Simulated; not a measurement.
# HCl: geometry relaxation

The run: geometry relaxation of HCl. Method and program: RKS PBE0-D4/def2-TZVP.

Figures and captions count atoms from 1; the log counts them from 0 in places.

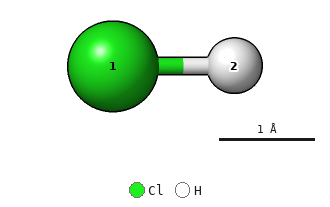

**Figure 1.** The starting structure (ball-and-stick view, seen at a tilt; atoms are numbered from 1 in the order of the input). Bond lengths as drawn: Cl–H 1.28 Å.

Input
```yaml
crystal:
  periodic: [false, false, false]
  atoms:
    - {symbol: Cl, position_ang: [1.865122, -0.397583, 1.492398]}
    - {symbol: H, position_ang: [1.702453, -1.670674, 1.509242]}
basis:
  gaussian: {orbitals: def2-TZVP}
hamiltonian: {xc: pbe0, dispersion: d4}
relax: {f_tol: 0.005, max_steps: 200}
```

Hardware: 4 threads of Arm Neoverse V1, 23 GiB of memory available, shared host.

Launch command:
```bash
dft run in.yaml --threads 4 --pin off --events-out ev --progress --plain --max-ram 9574MiB
```

The program's output
```
Functional definition: PBE0
  name "PBE0"
  cite "Adamo & Barone, J. Chem. Phys. 110, 6158 (1999) doi:10.1063/1.478522"
  cite "Perdew, Burke & Ernzerhof, Phys. Rev. Lett. 77, 3865 (1996) doi:10.1103/PhysRevLett.77.3865"
  parent pbe
  parameter a = 0.25
  parameter kappa = 0.804
  parameter beta = 0.06672455060314922
  exchange = (1 - a)*pbe_x(kappa = kappa, mu = beta*pi^2/3) + a*exact_x
  correlation = pbe_c(beta = beta)
312 factors; their error is unknown
mean field evaluation 1: about -12535.0594 eV, gradient 9.4e0 eV
mean field evaluation 2: about -12535.1405 eV, gradient 8.7e0 eV
mean field evaluation 4: about -12535.2775 eV, gradient 2.2e-1 eV
mean field evaluation 8: about -12535.3161 eV, gradient 5.7e-4 eV
mean field -12535.31610278 eV, -460.6643700347 hartree, gradient 4.2e-5 eV, S^2 0.000000; 0 other end points of the search recorded, 0 dependent functions left out
the calculation of the forces begins
reference -12535.31611815 eV, -460.6643705995 hartree; 9, 9 occupied and 34, 34 virtual orbitals, 312 factors
relax step   1: F+E_penalty+E_count = -12535.32068439 eV  Δ(F+E_penalty+E_count) = +0.000e0 eV  max|allowed force component| = 1.484e-1 eV/Å  Δτ_max = 0.0000 Å  (21 SCF iters, accepted)
these checks for a lower state are left out or cut short: starts, cluster_reference, orbital_swaps, neighbouring_geometries, increment
312 factors; their error is unknown
mean field evaluation 16: about -12535.3164 eV, gradient 9.6e-6 eV
mean field -12535.31639899 eV, -460.6643809202 hartree, gradient 9.9e-6 eV, S^2 0.000000; 0 other end points of the search recorded, 0 dependent functions left out
the calculation of the forces begins
reference -12535.31641434 eV, -460.6643814845 hartree; 9, 9 occupied and 34, 34 virtual orbitals, 312 factors
relax step   2: F+E_penalty+E_count = -12535.32097840 eV  Δ(F+E_penalty+E_count) = -2.940e-4 eV  max|allowed force component| = 6.053e-2 eV/Å  Δτ_max = 0.0014 Å  (25 SCF iters, accepted)
these checks for a lower state are left out or cut short: starts, cluster_reference, orbital_swaps, neighbouring_geometries, increment
312 factors; their error is unknown
mean field -12535.31645841 eV, -460.6643831041 hartree, gradient 6.6e-6 eV, S^2 0.000000; 0 other end points of the search recorded, 0 dependent functions left out
the calculation of the forces begins
reference -12535.31647376 eV, -460.6643836680 hartree; 9, 9 occupied and 34, 34 virtual orbitals, 312 factors
relax step   3: F+E_penalty+E_count = -12535.32103631 eV  Δ(F+E_penalty+E_count) = -5.791e-5 eV  max|allowed force component| = 4.662e-4 eV/Å  Δτ_max = 0.0010 Å  (19 SCF iters, accepted)
312 factors; their error is unknown
mean field evaluation 32: about -12535.2776 eV, gradient 6.1e-1 eV
```

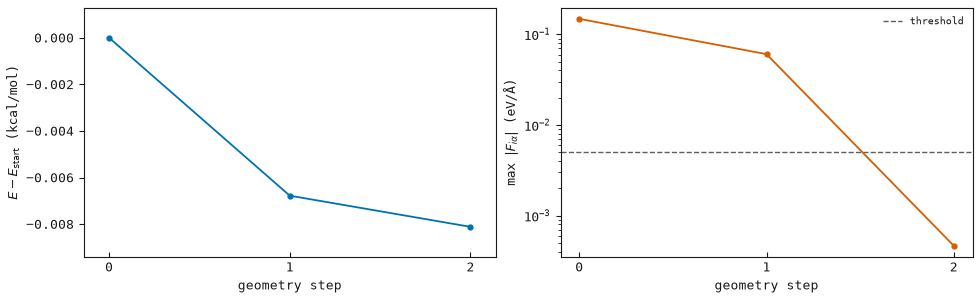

**Figure 2.** Progress of the relaxation, step by step (the first geometry is step 0 here and step 1 in the log). After 2 geometry steps the energy has fallen by 0.01 kcal/mol. Largest force component: 0.15 eV/Å at the start, 0.00047 eV/Å at the end. The atoms keep their places after the best rigid fit (all moves are under 0.005 Å). Among the contacts that change: Cl1–H2 1.284 → 1.279 Å. (Atoms are counted from 1 in the order of the input.)

```
mean field -12535.31645841 eV, -460.6643831041 hartree, gradient 6.6e-6 eV, S^2 0.000000; 1 other end points of the search recorded, 0 dependent functions left out
the calculation of the forces begins
reference -12535.31647376 eV, -460.6643836680 hartree; 9, 9 occupied and 34, 34 virtual orbitals, 312 factors
Total energy: -12535.32105166 eV, -460.6645519026 hartree
Atom 0 at     1.864824    -0.399912     1.492429 Å, force     0.000060     0.000466    -0.000006 eV/Å
Atom 1 at     1.702751    -1.668345     1.509211 Å, force    -0.000060    -0.000466     0.000006 eV/Å
Dipole moment:    -0.033282    -0.260471     0.003446 e Å
```

Trajectory as extended XYZ (Å, eV, eV/Å), 3 frames, from step=1 to step=3
```
2
Properties=species:S:1:pos:R:3:forces:R:3 step=1 energy=-12535.32068
Cl    1.8651   -0.3976    1.4924   -0.0190  -0.1484   0.0020
H     1.7025   -1.6707    1.5092    0.0190   0.1484  -0.0020
2
Properties=species:S:1:pos:R:3:forces:R:3 step=2 energy=-12535.32098
Cl    1.8649   -0.3990    1.4924   -0.0077  -0.0605   0.0008
H     1.7026   -1.6693    1.5092    0.0077   0.0605  -0.0008
2
Properties=species:S:1:pos:R:3:forces:R:3 step=3 energy=-12535.32104
Cl    1.8648   -0.3999    1.4924    0.0001   0.0005   0.0000
H     1.7028   -1.6683    1.5092   -0.0001  -0.0005   0.0000
```

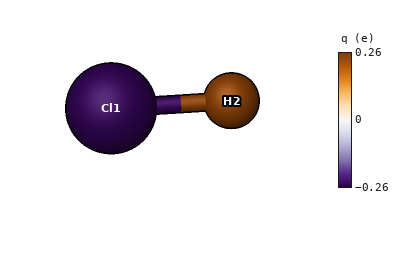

**Figure 3.** Mulliken charges, as the colour of each atom (ball-and-stick view, seen at a tilt; atoms are numbered from 1 in the order of the input). By element: Cl −0.25 and H +0.25 e.

Results in brief

```csv
quantity,value
outcome,converged
total energy,−12535.3211 eV
mean-field energy,−12535.3165 eV
dispersion energy,−0.0046 eV
SCF solution under orbital rotations,stable
largest force (length of the vector) at the end,under 0.001 eV/Å
dipole moment,1.26 D
wall time,0.6 s (CPU time 1.5 s)
peak memory,0.46 GiB
```
